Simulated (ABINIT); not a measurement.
# NaH (Fm-3m): G0W0 in ABINIT against the bands in the self-energy, part 2 of 2

How does the gap of NaH (Fm-3m) converge in the bands in the self-energy?

ABINIT 10.8.3; PBE and many-body steps on it, plane waves. Known limits of the many-body steps: not at the basis limit; coarse k mesh.

So far. Step 2 (Screening, 4×4×4 mesh, 86 bands, screening to 217.7 eV): Local fields lower ε∞ by 10 %. On a Γ-centred mesh this coarse the value itself is usually too large, while a short band sum pulls it down.

### Step 4. 25 bands

Level of this step: G0W0 on PBE, plane waves, norm-conserving pseudopotentials (ABINIT).

The self-energy is evaluated for the states that the input lists, and the levels follow from it, in one-shot runs by the linearised quasiparticle equation.

Contents of run.abi:

```
acell 3*1.0 Angstrom
rprim 
  -0.000000000000 2.386421665200 2.386421665200
  2.386421665200 -0.000000000000 2.386421665200
  2.386421665200 2.386421665200 -0.000000000000
ntypat 2
znucl 11 1
natom 2
typat 1 2
xred 
  0.000000000000 0.000000000000 0.000000000000
  0.500000000000 0.500000000000 0.500000000000
pp_dirpath "pseudos"
pseudos "Na.upf, H.upf"
ecut 38
ngkpt 4 4 4
nshiftk 1
shiftk 0 0 0
kptopt 1
chksymbreak 0
istwfk *1
occopt 1
irdwfk 1
optdriver 4
nband 25
gwcalctyp 0
ecutsigx 38
symsigma 1
nkptgw 3
kptgw 
  -0.2500000000 0.5000000000 0.2500000000
  0.5000000000 0.0000000000 0.0000000000
  0.0000000000 0.0000000000 0.0000000000
bdgw 
  4 7
  3 7
  2 9
ecuteps 8
irdscr 1
ppmodel 1
indata_prefix "in"
outdata_prefix "out"
tmpdata_prefix "tmp"
```

The run is started by

```console
$ OMP_NUM_THREADS=1 mpirun -n 4 abinit run.abi > log
```

The program printed:

```text
.Version 10.8.3 of ABINIT. v10.8.2 released Aug 2026.

 Symmetries : space group Fm -3 m (#225); Bravais cF (face-center cubic)
[... echo of the input left out ...]
== DATASET  1 ==================================================================
-   mpi_nproc: 4, omp_nthreads: 1 (-1 if OMP is not activated)

--- !DatasetInfo
iteration_state: {dtset: 1, }
dimensions: {natom: 2, nkpt: 8, mband: 25, nsppol: 1, nspinor: 1, nspden: 1, mpw: 2085, }
cutoff_energies: {ecut:  38.0, pawecutdg:  -1.0, }
electrons: {nelect:   1.00000000E+01, charge:   0.00000000E+00, occopt:   1.00000000E+00, tsmear:   1.00000000E-02, }

 SIGMA: Calculation of the GW corrections

 Based on a program developped by R.W. Godby, V. Olevano, G. Onida, and L. Reining.
 Incorporated in ABINIT by V. Olevano, G.-M. Rignanese, and M. Torrent.
.Using double precision arithmetic ; gwpc =  8

[... cell and pseudopotentials left out ...]
--------------------------------------------------------------------------------

 ==== K-mesh for the wavefunctions ====
 Number of points in the irreducible wedge :     8
[... list of points left out ...]
 Together with 48 symmetry operations and time-reversal symmetry
 yields    64 points in the full Brillouin Zone.

 ==== Q-mesh for screening function ====
 Number of points in the irreducible wedge :     8
[... list of points left out ...]
 Together with 48 symmetry operations and time-reversal symmetry
 yields    64 points in the full Brillouin Zone.

 vcoul_init : cutoff-mode = AUXILIARY_FUNCTION
 q-points for optical limit:   1
     1)      0.000010    0.000020    0.000030
 setmesh: FFT mesh size selected  =    36x   36x   36
          total number of points  =        46656

 Number of electrons calculated from density =   10.0000; Expected =   10.0000
[...]
number of plane-waves for wavefunctions          2085
 number of bands                                    86
 number of q-points in IBZ                           8
 number of frequencies                               2
 number of real frequencies                          1
 number of imag frequencies                          1

 matrix elements of self-energy operator (all in [eV])

 Perturbative Calculation

--- !SelfEnergy_ee
iteration_state: {dtset: 1, }
kpoint     : [  -0.250,    0.500,    0.250, ]
spin       : 1
KS_gap     :    6.132
QP_gap     :    8.396
Delta_QP_KS:    2.264
data: !SigmaeeData |
     Band     E0 <VxcDFT>   SigX SigC(E0)      Z dSigC/dE  Sig(E)    E-E0       E
        4 -22.617 -29.035 -40.946   6.215   0.872  -0.147 -34.002  -4.967 -27.584
        5  -0.504 -10.693 -14.267   1.772   0.765  -0.308 -12.071  -1.378  -1.882
        6   5.628  -7.523  -3.223  -3.224   0.823  -0.215  -6.637   0.886   6.514
[...]
--- !SelfEnergy_ee
iteration_state: {dtset: 1, }
kpoint     : [   0.500,    0.000,    0.000, ]
spin       : 1
KS_gap     :    4.708
QP_gap     :    6.921
Delta_QP_KS:    2.213
data: !SigmaeeData |
     Band     E0 <VxcDFT>   SigX SigC(E0)      Z dSigC/dE  Sig(E)    E-E0       E
[...]
--- !SelfEnergy_ee
iteration_state: {dtset: 1, }
kpoint     : [   0.000,    0.000,    0.000, ]
spin       : 1
KS_gap     :   14.468
QP_gap     :   17.202
Delta_QP_KS:    2.735
data: !SigmaeeData |
     Band     E0 <VxcDFT>   SigX SigC(E0)      Z dSigC/dE  Sig(E)    E-E0       E
[...]
8  15.444  -6.474  -1.257  -4.247   0.707  -0.415  -5.788   0.685  16.130
        9  15.444  -6.474  -1.257  -4.247   0.707  -0.415  -5.788   0.685  16.130

== END DATASET(S) ==============================================================
================================================================================

 -outvars: echo values of variables after computation  --------
           etotal      0.0000000000E+00
            nband          25
             nkpt           8
          spgroup         225
 [... the other variables as echoed above ...]

 Calculation completed.
```

It took 4.4 s on 4 MPI ranks of Arm Neoverse V1, shared host; peak memory 0.48 GiB; 17 s of CPU time.

This step gave:

| Property | Result |
| --- | --- |
| G0W0 gap on the points computed | 5.968 eV |
| starting gap on the mesh | 3.829 eV |
| k of the valence top | -0.25, 0.5, 0.25 |
| k of the conduction bottom | 0.5, 0, 0 |
| Z at the valence top | 0.765 |
| Z at the conduction bottom | 0.832 |
| least direct G0W0 gap on the computed points | 6.922 eV |

The gap on the mesh goes from 3.83 eV to 5.97 eV, a correction of +2.14 eV.

### Step 5. 52 bands

run.abi: that of step 4 with these lines changed.

```diff
@@ -24,3 +24,3 @@
 optdriver 4
-nband 25
+nband 52
 gwcalctyp 0
```

The program printed:

```text
.Version 10.8.3 of ABINIT. v10.8.2 released Aug 2026.

 Symmetries : space group Fm -3 m (#225); Bravais cF (face-center cubic)
[... echo of the input left out ...]
== DATASET  1 ==================================================================
-   mpi_nproc: 4, omp_nthreads: 1 (-1 if OMP is not activated)

--- !DatasetInfo
iteration_state: {dtset: 1, }
dimensions: {natom: 2, nkpt: 8, mband: 52, nsppol: 1, nspinor: 1, nspden: 1, mpw: 2085, }
cutoff_energies: {ecut:  38.0, pawecutdg:  -1.0, }
[...]
Band     E0 <VxcDFT>   SigX SigC(E0)      Z dSigC/dE  Sig(E)    E-E0       E
[...]
8  15.444  -6.474  -1.257  -4.437   0.705  -0.418  -5.924   0.550  15.995
        9  15.444  -6.474  -1.257  -4.437   0.705  -0.418  -5.924   0.550  15.995

== END DATASET(S) ==============================================================
================================================================================

 -outvars: echo values of variables after computation  --------
           etotal      0.0000000000E+00
            nband          52
             nkpt           8
          spgroup         225
 [... the other variables as echoed above ...]

 Calculation completed.
```

It took 6.4 s on 4 MPI ranks; peak memory 0.49 GiB.

Numbers from this step:

```
G0W0 gap on the points computed              : 6.059 eV
starting gap on the mesh                     : 3.829 eV
k of the valence top                         : -0.25, 0.5, 0.25
k of the conduction bottom                   : 0.5, 0, 0
least direct G0W0 gap on the computed points : 6.986 eV
```

Against the run before, the gap moves by +0.091 eV.

### Step 6. 86 bands

run.abi: that of step 5 with these lines changed.

```diff
@@ -24,3 +24,3 @@
 optdriver 4
-nband 52
+nband 86
 gwcalctyp 0
```

The program printed:

```text
.Version 10.8.3 of ABINIT. v10.8.2 released Aug 2026.

 Symmetries : space group Fm -3 m (#225); Bravais cF (face-center cubic)
[... echo of the input left out ...]
== DATASET  1 ==================================================================
-   mpi_nproc: 4, omp_nthreads: 1 (-1 if OMP is not activated)

--- !DatasetInfo
iteration_state: {dtset: 1, }
dimensions: {natom: 2, nkpt: 8, mband: 86, nsppol: 1, nspinor: 1, nspden: 1, mpw: 2085, }
cutoff_energies: {ecut:  38.0, pawecutdg:  -1.0, }
[...]
Band     E0 <VxcDFT>   SigX SigC(E0)      Z dSigC/dE  Sig(E)    E-E0       E
[...]
8  15.444  -6.474  -1.257  -4.480   0.705  -0.418  -5.954   0.520  15.964
        9  15.444  -6.474  -1.257  -4.480   0.705  -0.418  -5.954   0.520  15.964

== END DATASET(S) ==============================================================
================================================================================

 -outvars: echo values of variables after computation  --------
           etotal      0.0000000000E+00
            nband          86
             nkpt           8
          spgroup         225
 [... the other variables as echoed above ...]

 Calculation completed.
```

It took 9.2 s on 4 MPI ranks; peak memory 0.56 GiB; 37 s of CPU time.

This step gave:

- G0W0 gap on the points computed: 6.086 eV
- starting gap on the mesh: 3.829 eV
- k of the valence top: -0.25, 0.5, 0.25
- k of the conduction bottom: 0.5, 0, 0
- least direct G0W0 gap on the computed points: 7.005 eV

Against the run before, the gap moves by +0.027 eV.

### Step 7. Side by side

Times are wall times on 4 MPI ranks of Arm Neoverse V1, shared host, good to a factor of about two. A run's time includes the screening step that it read.

| run | mesh | bands | screening cutoff (eV) | DFT gap (eV) | gap on the mesh (eV) | direct (eV) | ε∞ used | time |
| --- | --- | --- | --- | --- | --- | --- | --- | --- |
| 13 bands | 4×4×4 | 13 | 217.7 | 3.829 | 5.856 | 6.859 | 2.89 | 11 s |
| 25 bands | 4×4×4 | 25 | 217.7 | 3.829 | 5.968 | 6.922 | 2.89 | 12 s |
| 52 bands | 4×4×4 | 52 | 217.7 | 3.829 | 6.059 | 6.986 | 2.89 | 14 s |
| 86 bands | 4×4×4 | 86 | 217.7 | 3.829 | 6.086 | 7.005 | 2.89 | 17 s |

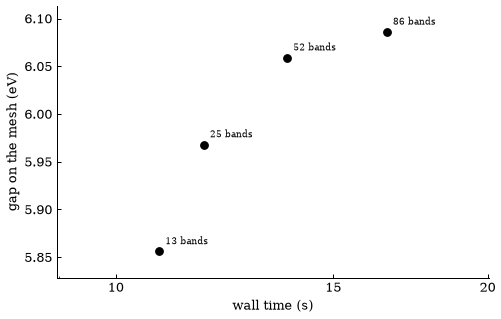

Result against wall time.

### Step 8. Summary of results

| Quantity | Value |
| --- | --- |
| 13 bands | 5.856 eV |
| 25 bands | 5.968 eV |
| 52 bands | 6.059 eV |
| 86 bands | 6.086 eV |
| known limits | not at the basis limit; coarse k mesh |

In words: The setting moved: bands in the self-energy. From 13 bands to 86 bands the gap moves by +0.23 eV. The last step still moves it by +0.027 eV. Bands and screening cutoff are coupled, so a series along one setting does not show full convergence. Bands and cutoff are finite, so the gap is not at the basis limit. The miss can reach some tenths of an eV and take either sign; the mesh is an error of its own. In the G0W0 runs levels were corrected at 3 k points alone, so a gap called «on the mesh» is the least over those, and an edge elsewhere would be missed. The 4×4×4 mesh is coarse for this cell, which bears on the long-range parts of exchange and screening.

[Paths, hosts, dates, memory and timing lines, banners, echoed tables and standing remarks are left out of the program output.]

[Logs are printed without paths, hosts, clocks, repeated set-up lines and the standing remarks that a program may print on its own settings, such as how far it seeks lower states.]

[Runs of the session that timed out or met a known fault of the program may be left out.]

[Hosts, paths, dates, database ids (printed as entryN), source tags and the programs' standing remarks are cut or masked in the printed files.]

[G0W0 gaps are taken among the corrected bands and points alone; a level outside them can change the order at an edge.]

[Where the unnamed code stands beside ABINIT at settings called matched, ABINIT's density can come from a denser mesh and the files from another edition; pairs whose starting gaps differed by over 0.03 eV were left out, so agreement reads better than it is.]
